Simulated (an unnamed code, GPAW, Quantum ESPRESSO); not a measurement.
# Angle-resolved view of monolayer LiC12, part 2 of 8

Aim: the bands that angle-resolved photoemission would see on monolayer LiC12, and the vacuum level.

unnamed code, Quantum ESPRESSO 7.5 and GPAW 26.7.0; DFT, LDA, plane-wave PAW, default files, scalar-relativistic (the session's first sound run).

So far. Step 2 (The crystal that the slab is cut from): At this lattice the functional leaves a pressure of -4.3 GPa, which narrows the bands against the functional's own equilibrium. At the Fermi level the DOS is 1.84 states/eV a cell, and on the broadened curves C 2p holds 95 % of the total there.

### Step 3. Relaxing the atoms

System of this step: LiC12. The cell holds 13 atoms: 12 C and 1 Li. Its edges and angles: a = 4.279 Å, b = 4.279 Å, c = 18.717 Å, α = 90.0°, β = 90.0°, γ = 120.0°. It derives from LiC12. How the cell was made: sheets cut from a layered crystal; 1 sheet. Regions: L1, 6 atoms (6 C); L2, 1 atom (1 Li); L3, 6 atoms (6 C). Vacuum lies along c.

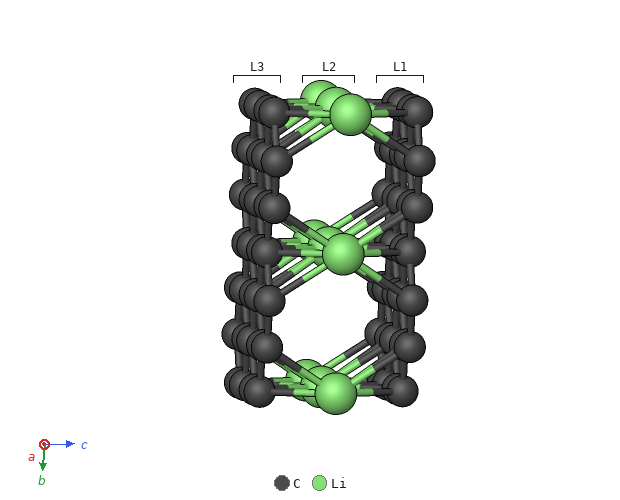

The cell of this step (carbon dark grey, lithium green). 2×2×1 cells are drawn. Some periodic images of atoms are drawn too.

Levels and vacuum steps follow bond lengths, so the atoms are relaxed first. A dispersion term is on. Its parameters are those fitted for PBE, a rough choice beside LDA, which binds strongly by itself.

Input file input.yaml:

```yaml
crystal:
  lattice:
    - [4.27913611, 0.0, 0.0]
    - [-2.139568055, 3.705840578, 0.0]
    - [0.0, 0.0, 18.7168473613]
  atoms:
    - { symbol: C, position: [1.0, 0.33318053, 0.599291491] }
    - { symbol: C, position: [0.33318053, 0.0, 0.599291491] }
    - { symbol: C, position: [0.66681947, 0.66681947, 0.599291491] }
    - { symbol: C, position: [1.0, 0.66681947, 0.599291491] }
    - { symbol: C, position: [0.66681947, 0.0, 0.599291491] }
    - { symbol: C, position: [0.33318053, 0.33318053, 0.599291491] }
    - { symbol: Li, position: [0.0, 0.0, 0.5] }
    - { symbol: C, position: [1.0, 0.66681947, 0.400708509] }
    - { symbol: C, position: [0.66681947, 0.0, 0.400708509] }
    - { symbol: C, position: [0.33318053, 0.33318053, 0.400708509] }
    - { symbol: C, position: [1.0, 0.33318053, 0.400708509] }
    - { symbol: C, position: [0.33318053, 0.0, 0.400708509] }
    - { symbol: C, position: [0.66681947, 0.66681947, 0.400708509] }
kpoints:
  mp_grid: { grid: [12, 12, 1] }
scf:
  occupations: { method: fermi_dirac, width: 0.05 }
  n_extra_bands: 11
hamiltonian:
  xc: lda
  pseudopotentials: { kind: paw }
  dispersion: d3bj
output:
  forces: true
  write_potential: true
  volumetric_format: []
relax:
  f_tol: 0.03
  max_steps: 45
  cell: { fix: [c, alpha, beta] }
```

Run with:

```
dft run input.yaml --threads 4 --pin off --max-ram 12288MiB --backend cpu --events-out ev --progress --plain --runs-dir out
```

Numbers of over 12 decimals in the logs are rounded to 6 here.

Log:

```text
Warning: the engine holds no damping parameters fitted to this dispersion correction and functional, so the run takes those fitted to pbe (hamiltonian.dispersion, under Limitations)
[...]
Crystal: 13 atoms, lattice volume = 296.808 Å³
Basis set: ecut = 420 eV, 5793 PW (Γ)
Bands: 37, of which v1, the nominal top of the filled ones, is band 26 counted from 1 (25 counted from 0)
Symmetry: 24 space group operations
[...]
k-points: 19 of 144
[...]
SCF iter   1: F=—  HF=-3119.075986 eV  |F-HF|=—  |Δ(HF+E_count)|=         —  Δρ=4.33e-3  dr2=3.53e-2  ethr=1.77e-3  ⟨swp⟩=15.6  Hψ=5407  notcnv=0  defer=22
[...]
SCF iter   6: F=-3119.065220 eV  HF=-3119.065220 eV  |F-HF|=4.98e-10  |Δ(HF+E_count)|=   2.86e-7  Δρ=2.60e-6  dr2=3.58e-8  ethr=1.96e-10  ⟨swp⟩=10.1  Hψ=4950  notcnv=0
SCF 1 converged in 6 iterations: F = -3119.065220 eV  dr2 = 3.58e-8
[...]
relax step   1: F+E_penalty+E_count = -3119.06522039 eV  Δ(F+E_penalty+E_count) = +0.000e0 eV  max|allowed force component| = 7.038e-2 eV/Å  Δτ_max = 0.0000 Å  P = -2.187 GPa  Ω = 296.808 Å³  fix = [c, alpha, beta]  reactions: c -0.882 GPa  (6 SCF iters, dr2 threshold 1.00e-7 eV, accepted)
Crystal: 13 atoms, lattice volume = 294.411 Å³
Basis set: ecut = 420 eV, 5757 PW (Γ)
[...]
iter 1 solved again at ethr=6.82e-4 eV; its pass at ethr=3.10e-3 eV (dr2=3.48e-1 eV) is discarded
[...]
SCF iter   5: F=-3119.132055 eV  HF=-3119.132055 eV  |F-HF|=2.95e-7  |Δ(HF+E_count)|=   3.85e-6  Δρ=8.82e-6  dr2=1.61e-7  ethr=2.55e-9  ⟨swp⟩=11.0  Hψ=5401  notcnv=0
SCF 2 converged in 5 iterations: F = -3119.132055 eV  dr2 = 1.61e-7
relax step   2: F+E_penalty+E_count = -3119.13205536 eV  Δ(F+E_penalty+E_count) = -6.683e-2 eV  max|allowed force component| = 4.066e-2 eV/Å  Δτ_max = 0.0499 Å  P = -0.876 GPa  Ω = 294.411 Å³  energy of the carried Pulay correction = +3.881e-3 eV  fix = [c, alpha, beta]  reactions: c -0.508 GPa  (5 SCF iters, dr2 threshold 1.30e-6 eV, accepted)
Crystal: 13 atoms, lattice volume = 293.032 Å³
Basis set: ecut = 420 eV, 5697 PW (Γ)
[...]
SCF iter   5: F=-3119.150891 eV  HF=-3119.150891 eV  |F-HF|=1.71e-8  |Δ(HF+E_count)|=   1.53e-5  Δρ=1.27e-5  dr2=5.82e-7  ethr=2.55e-9  ⟨swp⟩=11.2  Hψ=5533  notcnv=0
SCF 3 converged in 5 iterations: F = -3119.150891 eV  dr2 = 5.82e-7
relax step   3: F+E_penalty+E_count = -3119.15089062 eV  Δ(F+E_penalty+E_count) = -1.884e-2 eV  max|allowed force component| = 1.391e-2 eV/Å  Δτ_max = 0.0691 Å  P = +0.041 GPa  Ω = 293.032 Å³  energy of the carried Pulay correction = +6.126e-3 eV  fix = [c, alpha, beta]  reactions: c +0.136 GPa  (5 SCF iters, dr2 threshold 1.30e-6 eV, accepted)
[...]
relax step   4: F+E_penalty+E_count = -3119.14560464 eV  Δ(F+E_penalty+E_count) = +5.286e-3 eV  max|allowed force component| = 1.401e-2 eV/Å  Δτ_max = 0.0000 Å  P = +0.016 GPa  Ω = 293.032 Å³  fix = [c, alpha, beta]  reactions: c +0.169 GPa  stress off target by 6.07e-2 GPa on what of the cell is left free  SCF on the basis re-selected at this cell (its energy is not comparable with the rows above)  (5 SCF iters)
[...]
relax step   5: F+E_penalty+E_count = -3119.14711728 eV  Δ(F+E_penalty+E_count) = -1.513e-3 eV  max|allowed force component| = 7.084e-3 eV/Å  Δτ_max = 0.0145 Å  P = +0.029 GPa  Ω = 292.918 Å³  energy of the carried Pulay correction = +1.688e-4 eV  fix = [c, alpha, beta]  reactions: c +0.024 GPa  (6 SCF iters, dr2 threshold 9.21e-9 eV, accepted)
[...]
SCF iter   1: F=—  HF=-3119.147176 eV  |F-HF|=—  |Δ(HF+E_count)|=         —  Δρ=1.42e-6  dr2=3.18e-9  ethr=1.05e-7  ⟨swp⟩=5.5  Hψ=8231  notcnv=0
eigensolver tolerance schedule: the retry pair's looser diagonalisation over-reported the residual by 16767.58 of it (diagonalisation noise at 1.30 of the residual, at the tolerance the schedule requests for it); recorded, not acted on — ethr = c·dr2/N_el stays at c = 1.0e-1
[...]
SCF iter   2: F=—  HF=-3119.147001 eV  |F-HF|=—  |Δ(HF+E_count)|=   1.75e-4  Δρ=6.52e-7  dr2=1.59e-9  ethr=6.23e-12  ⟨swp⟩=3.9  Hψ=1933  notcnv=0
SCF iter   3: F=-3119.147001 eV  HF=-3119.147001 eV  |F-HF|=8.19e-11  |Δ(HF+E_count)|=  3.77e-10  Δρ=1.57e-7  dr2=1.76e-11  ethr=1.00e-12  ⟨swp⟩=22.6  Hψ=5506  notcnv=0
SCF 6 converged in 3 iterations: F = -3119.147001 eV  dr2 = 1.76e-11
relax step   6: F+E_penalty+E_count = -3119.14700101 eV  Δ(F+E_penalty+E_count) = +1.163e-4 eV  max|allowed force component| = 7.136e-3 eV/Å  Δτ_max = 0.0000 Å  P = +0.029 GPa  Ω = 292.918 Å³  fix = [c, alpha, beta]  reactions: c +0.024 GPa  stress off target by 3.10e-2 GPa on what of the cell is left free  SCF on the basis re-selected at this cell (its energy is not comparable with the rows above)  (3 SCF iters)
[...]
WARN: The output density's exchange-correlation potential varies sharply where the density is thin. Do not read a vacuum level from v_tot or v_xc, or from such a field of the output density. On a cell that repeats whose density bears no net charge and no dipole along the vacuum's axis use v_es (v_loc + v_h of the components); under efield.dipole_correction with no amplitude use v_es + v_field, which holds any externa [...]
SCF converged after 3 iterations
Free energy (F): -3119.147001 eV
[...]
Internal energy: -3119.130935 eV  (E = F + TS)
E sigma→0 (E₀):  -3119.138968 eV
Entropy (-TS):   -0.016066 eV (-1.236 meV/atom)
Fermi energy:    0.784103 eV
[...]
--- Forces (eV/Å), atoms counted from 1 ---
  atom   1  C      0.00356796    -0.00617989     0.00137295
  atom   2  C     -0.00713593    -0.00000000     0.00137295
  atom   3  C      0.00356796     0.00617989     0.00137295
  atom   4  C     -0.00356796     0.00617989     0.00137295
  atom   5  C      0.00713593    -0.00000000     0.00137295
  atom   6  C     -0.00356796    -0.00617989     0.00137295
  atom   7  Li    -0.00000000    -0.00000000     0.00000000
  atom   8  C     -0.00356796     0.00617989    -0.00137295
  atom   9  C      0.00713593     0.00000000    -0.00137295
  atom  10  C     -0.00356796    -0.00617989    -0.00137295
  atom  11  C      0.00356796    -0.00617989    -0.00137295
  atom  12  C     -0.00713593    -0.00000000    -0.00137295
  atom  13  C      0.00356796     0.00617989    -0.00137295
  max |Σ_I F_I| component: 5.03e-17 eV/Å
--- Stress (GPa, compression-positive) ---
        0.030963      -0.000000       0.000000
       -0.000000       0.030963       0.000000
        0.000000       0.000000       0.024266
  P = ⅓ Tr σ = 0.0287 GPa (0.287 kbar)
--- Band table (eV; the first three rows and the last of 19) ---
  k-point 0: bands = [... 22 lower, -1.2094, -0.7076, -0.7076, -0.2559, -0.2559, -0.0604, -0.0604, 3.0584, ... 7 higher]
  k-point 1: bands = [... 22 lower, -1.7276, -1.0137, -0.8794, -0.2222, -0.0656, 0.5300, 0.6816, 3.1260, ... 7 higher]
  k-point 2: bands = [... 22 lower, -2.3120, -1.9551, -1.4676, 0.2493, 0.8864, 1.0002, 1.6237, 3.3267, ... 7 higher]
  k-point 18: bands = [... 22 lower, -5.0323, -4.7296, -4.7296, 4.0062, 4.0062, 4.3361, 4.7114, 4.7664, ... 7 higher]
--- Relaxed structure (4 steps of the walk, 4 accepted, 2 SCFs on fresh bases) ---
  F+E_penalty+E_count = -3119.14700101 eV   max|allowed force component| = 7.136e-3 eV/Å   (the final SCF, on the basis selected at the relaxed cell)
  cell:  # Å, volume = 292.9182 Å³
    - [4.251004, 0, 0]
    - [-2.125502, 3.681478, 0]
    - [0, 0, 18.7168473613]
  atoms:
    - { symbol: C, position: [1.0, 0.333347, 0.593712] }
    - { symbol: C, position: [0.333347, -5.209157823251822e-19, 0.593712] }
    - { symbol: C, position: [0.666653, 0.666653, 0.593712] }
    - { symbol: C, position: [1.000000, 0.666653, 0.593712] }
    - { symbol: C, position: [0.666653, -5.20915782325182e-19, 0.593712] }
    - { symbol: C, position: [0.333347, 0.333347, 0.593712] }
    - { symbol: Li, position: [0, 0, 0.500000] }
    - { symbol: C, position: [1.000000, 0.666653, 0.406288] }
    - { symbol: C, position: [0.666653, 5.22041035359742e-19, 0.406288] }
    - { symbol: C, position: [0.333347, 0.333347, 0.406288] }
    - { symbol: C, position: [1.0, 0.333347, 0.406288] }
    - { symbol: C, position: [0.333347, 5.220410353597417e-19, 0.406288] }
    - { symbol: C, position: [0.666653, 0.666653, 0.406288] }
```

Wall time 14 s (4 threads of Intel Xeon Platinum 8488C (Sapphire Rapids), shared host); peak memory 0.78 GiB; 54 s of CPU time.

Step by step:

```csv
step,energy less that of the first step (eV),largest force component (eV/Å),pressure (GPa),volume (Å³)
1,0.0000,0.0704,-2.19,296.81
2,-0.0668,0.0407,-0.88,294.41
3,-0.0857,0.0139,0.04,293.03
4*,-0.0804,0.0140,0.02,293.03
5,-0.0819,0.0071,0.03,292.92
6*,-0.0818,0.0071,0.03,292.92
```

Relaxation steps marked * repeat the geometry before them on a plane-wave basis chosen anew for their cell, so energy and pressure can jump there.

Forces are held to the 24 operations that the run works with; a distortion that breaks them can't arise in this run.

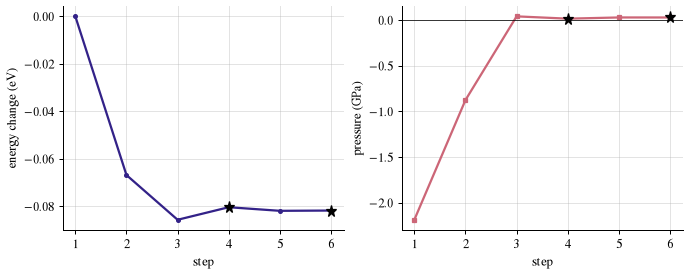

Energy and pressure along the relaxation. Stars mark steps on a basis chosen anew.

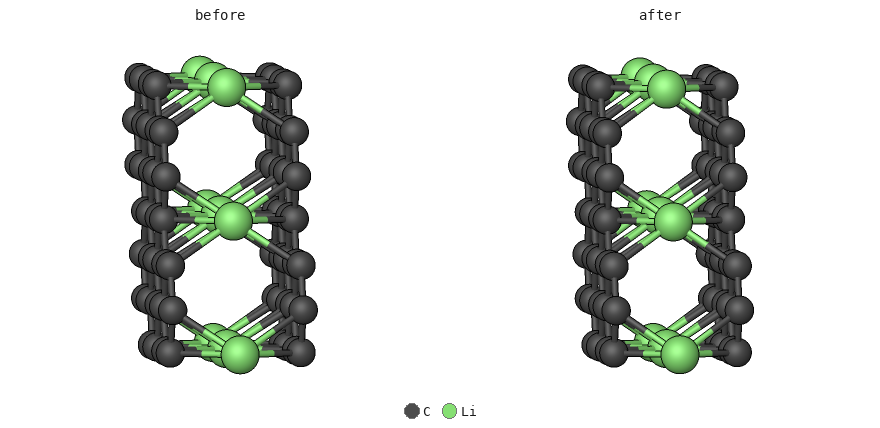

Before and after, at one scale.

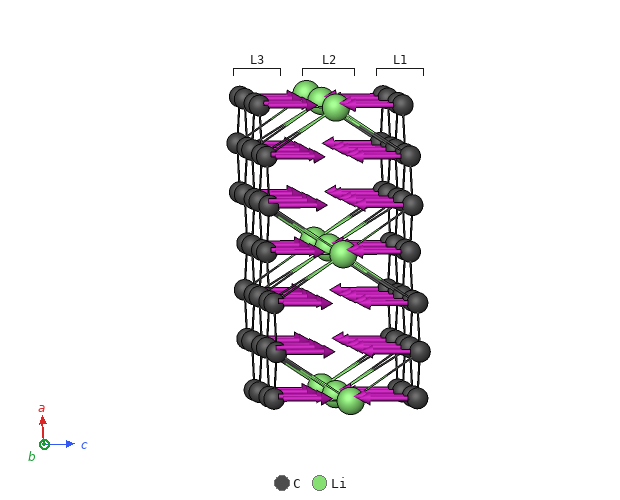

Displacements in the relaxation, exaggerated, measured against the changing cell; the longest in the cell stands for 0.10 Å. 2×2×1 cells are drawn. Some periodic images of atoms are drawn too.

```csv
cell as run,before,after,change
a (Å),4.279,4.251,-0.7 %
b (Å),4.279,4.251,-0.7 %
```

The atoms that moved most (Å, along periodic axes as changes of fractional coordinates times the final cell, across vacuum about the mean position):

```csv
atom,dx,dy,dz,length
C1,0.000,0.001,-0.104,0.104
C2,0.001,0.000,-0.104,0.104
C6,0.000,0.001,-0.104,0.104
C3,0.000,-0.001,-0.104,0.104
C4,0.000,-0.001,-0.104,0.104
C5,-0.001,0.000,-0.104,0.104
C11,0.000,0.001,0.104,0.104
C10,0.000,0.001,0.104,0.104
```

This step gave:

| Quantity | Value |
| --- | --- |
| free energy | -3119.1470 eV |
| energy at zero smearing | -3119.1390 eV |
| smearing term TS | 0.01607 eV |
| Fermi energy | 0.7841 eV |
| pressure | 0.02873 GPa |
| work function, upper face | 3.629 eV |
| work function, lower face | 3.629 eV |

The relaxation ends with a largest force component of 0.0071 eV/Å.

### Step 4. Bands by layer

The main run: bands along the zone's path, the projected DOS and the planar potential.

Input file input.yaml:

```yaml
crystal:
  lattice:
    - [4.2510040613, 0.0, 0.0]
    - [-2.1255020306, 3.6814775087, 0.0]
    - [0.0, 0.0, 18.7168473613]
  atoms:
    - { symbol: C, position: [1.0, 0.3333469745, 0.5937115271] }
    - { symbol: C, position: [0.3333469745, 0.0, 0.5937115271] }
    - { symbol: C, position: [0.6666530255, 0.6666530255, 0.5937115271] }
    - { symbol: C, position: [1.0, 0.6666530255, 0.5937115271] }
    - { symbol: C, position: [0.6666530255, 0.0, 0.5937115271] }
    - { symbol: C, position: [0.3333469745, 0.3333469745, 0.5937115271] }
    - { symbol: Li, position: [0.0, 0.0, 0.5] }
    - { symbol: C, position: [1.0, 0.6666530255, 0.4062884729] }
    - { symbol: C, position: [0.6666530255, 0.0, 0.4062884729] }
    - { symbol: C, position: [0.3333469745, 0.3333469745, 0.4062884729] }
    - { symbol: C, position: [1.0, 0.3333469745, 0.4062884729] }
    - { symbol: C, position: [0.3333469745, 0.0, 0.4062884729] }
    - { symbol: C, position: [0.6666530255, 0.6666530255, 0.4062884729] }
kpoints:
  mp_grid: { grid: [12, 12, 1] }
scf:
  occupations: { method: fermi_dirac, width: 0.05 }
  n_extra_bands: 11
hamiltonian:
  xc: lda
  pseudopotentials: { kind: paw }
output:
  forces: true
  write_potential: true
  volumetric_format: []
  efg: { contact_densities: true }
  dos:
    projected: true
    de: 0.05
    e_range: [-30, 12]
    method: { smearing: { sigma: 0.15, scheme: gaussian } }
  eigenstates:
    kpoints:
      - [0.33333333, 0.33333333, 0.0]
      - [0.3125, 0.3125, 0.0]
      - [0.29166667, 0.29166667, 0.0]
      - [0.27083333, 0.27083333, 0.0]
      - [0.25, 0.25, 0.0]
      - [0.22916667, 0.22916667, 0.0]
      # [... 30 more points ...]
      - [0.375, 0.25, 0.0]
      - [0.35416667, 0.29166667, 0.0]
    e_range: [-8.0, 4.0]
    unfold:
      supercell_matrix: [[1, 0, 0], [0, 1, 0], [0, 0, 1]]
      layers:
        axis: 3
        edges: [0.192577, 0.429715, 0.467943, 0.532057, 0.570283, 0.807422]
```

Log:

```text
[...]
Crystal: 13 atoms, lattice volume = 292.918 Å³
Basis set: ecut = 420 eV, 5697 PW (Γ)
Bands: 37, of which v1, the nominal top of the filled ones, is band 26 counted from 1 (25 counted from 0)
Symmetry: 24 space group operations
[...]
k-points: 19 of 144
[...]
SCF iter   1: F=—  HF=-3117.737499 eV  |F-HF|=—  |Δ(HF+E_count)|=         —  Δρ=4.39e-3  dr2=3.95e-2  ethr=1.77e-3  ⟨swp⟩=15.7  Hψ=5537  notcnv=0  defer=27
[...]
SCF iter   6: F=-3117.725183 eV  HF=-3117.725183 eV  |F-HF|=6.87e-9  |Δ(HF+E_count)|=   2.52e-7  Δρ=1.40e-6  dr2=7.35e-9  ethr=1.96e-10  ⟨swp⟩=28.4  Hψ=6956  notcnv=0
SCF 1 converged in 6 iterations: F = -3117.725183 eV  dr2 = 7.35e-9
[...]
NSCF: frozen V_eff on 38 k-points
[...]
SCF converged after 6 iterations
Free energy (F): -3117.725183 eV
[...]
Internal energy: -3117.709117 eV  (E = F + TS)
E sigma→0 (E₀):  -3117.717150 eV
Entropy (-TS):   -0.016066 eV (-1.236 meV/atom)
Fermi energy:    0.784096 eV
[...]
--- Forces (eV/Å), atoms counted from 1 ---
  atom   1  C      0.00491432    -0.00851186     0.04299922
  atom   2  C     -0.00982865     0.00000000     0.04299922
  atom   3  C      0.00491432     0.00851186     0.04299922
  atom   4  C     -0.00491432     0.00851186     0.04299922
  atom   5  C      0.00982865    -0.00000000     0.04299922
  atom   6  C     -0.00491432    -0.00851186     0.04299922
  atom   7  Li     0.00000000     0.00000000     0.00000000
  atom   8  C     -0.00491432     0.00851186    -0.04299922
  atom   9  C      0.00982865    -0.00000000    -0.04299922
  atom  10  C     -0.00491432    -0.00851186    -0.04299922
  atom  11  C      0.00491432    -0.00851186    -0.04299922
  atom  12  C     -0.00982865     0.00000000    -0.04299922
  atom  13  C      0.00491432     0.00851186    -0.04299922
  max |Σ_I F_I| component: 5.29e-17 eV/Å
[...]
atom   1  C  V_zz =    +1.829392   η = 0.0041   by run symmetry: allowed
            electrostatic potential = -405.831869 V   contact ρ = 850.302653 e/Å³
  atom   2  C  V_zz =    +1.829392   η = 0.0041   by run symmetry: allowed
            electrostatic potential = -405.831869 V   contact ρ = 850.302653 e/Å³
  atom   3  C  V_zz =    +1.829392   η = 0.0041   by run symmetry: allowed
            electrostatic potential = -405.831869 V   contact ρ = 850.302653 e/Å³
  atom   4  C  V_zz =    +1.829392   η = 0.0041   by run symmetry: allowed
            electrostatic potential = -405.831869 V   contact ρ = 850.302653 e/Å³
  atom   5  C  V_zz =    +1.829392   η = 0.0041   by run symmetry: allowed
            electrostatic potential = -405.831869 V   contact ρ = 850.302653 e/Å³
  atom   6  C  V_zz =    +1.829392   η = 0.0041   by run symmetry: allowed
            electrostatic potential = -405.831869 V   contact ρ = 850.302653 e/Å³
  atom   7  Li V_zz =    +0.137866   η = 0.0000   by run symmetry: allowed
            electrostatic potential = -159.196724 V   contact ρ = 91.257710 e/Å³
  atom   8  C  V_zz =    +1.829392   η = 0.0041   by run symmetry: allowed
            electrostatic potential = -405.831869 V   contact ρ = 850.302653 e/Å³
  atom   9  C  V_zz =    +1.829392   η = 0.0041   by run symmetry: allowed
            electrostatic potential = -405.831869 V   contact ρ = 850.302653 e/Å³
  atom  10  C  V_zz =    +1.829392   η = 0.0041   by run symmetry: allowed
            electrostatic potential = -405.831869 V   contact ρ = 850.302653 e/Å³
  atom  11  C  V_zz =    +1.829392   η = 0.0041   by run symmetry: allowed
            electrostatic potential = -405.831869 V   contact ρ = 850.302653 e/Å³
  atom  12  C  V_zz =    +1.829392   η = 0.0041   by run symmetry: allowed
            electrostatic potential = -405.831869 V   contact ρ = 850.302653 e/Å³
  atom  13  C  V_zz =    +1.829392   η = 0.0041   by run symmetry: allowed
            electrostatic potential = -405.831869 V   contact ρ = 850.302653 e/Å³
--- Band table (eV; the first three rows and the last of 19) ---
  k-point 0: bands = [... 22 lower, -1.2094, -0.7076, -0.7076, -0.2559, -0.2559, -0.0604, -0.0604, 3.0584, ... 7 higher]
  k-point 1: bands = [... 22 lower, -1.7277, -1.0137, -0.8794, -0.2222, -0.0656, 0.5300, 0.6816, 3.1259, ... 7 higher]
  k-point 2: bands = [... 22 lower, -2.3120, -1.9551, -1.4676, 0.2493, 0.8864, 1.0002, 1.6237, 3.3266, ... 7 higher]
  k-point 18: bands = [... 22 lower, -5.0323, -4.7296, -4.7296, 4.0062, 4.0062, 4.3361, 4.7114, 4.7663, ... 7 higher]
```

It took 8.1 s on 4 threads; peak memory 0.76 GiB.

Numbers from this step:

| Quantity | Value |
| --- | --- |
| free energy | -3117.7252 eV |
| energy at zero smearing | -3117.7171 eV |
| share of occupied states in no projected shell | 0.006 of the occupied states in the window |
| DOS at the Fermi level | 1.930 states/eV/cell |

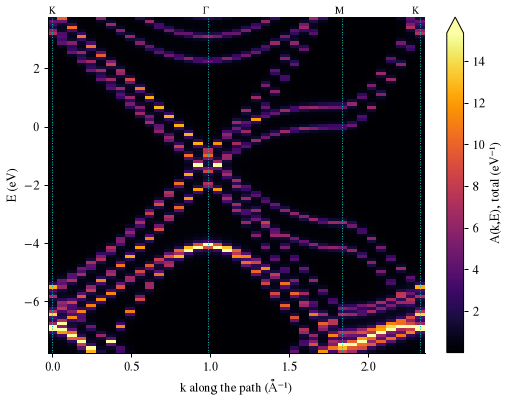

A(k,E), total over k along the path and E. Zero: Fermi level.

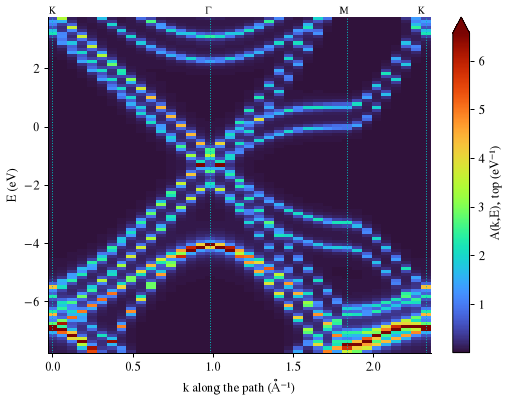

A(k,E), top over k along the path and E. Zero: Fermi level.

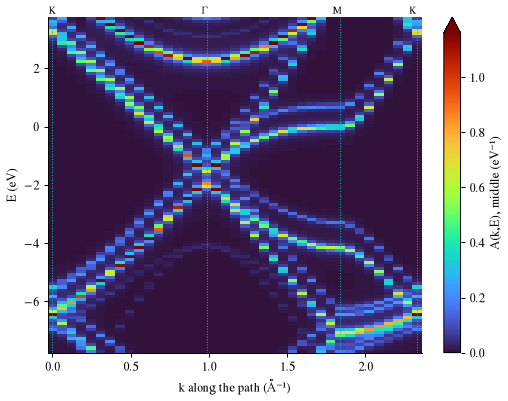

A(k,E), middle over k along the path and E. Zero: Fermi level.

(Part 2 of 8 ends here.)

[Logs are printed without paths, hosts, clocks, repeated set-up lines and the standing remarks that a program may print on its own settings, such as how far it seeks lower states.]

[Hosts, paths, dates, database ids (printed as entryN), source tags and the programs' standing remarks are cut or masked in the printed files.]

[Maps of the electrostatic potential energy from the unnamed code leave out the sawtooth potential of an applied field or a dipole correction, so their vacuum need not be flat; work functions include it.]
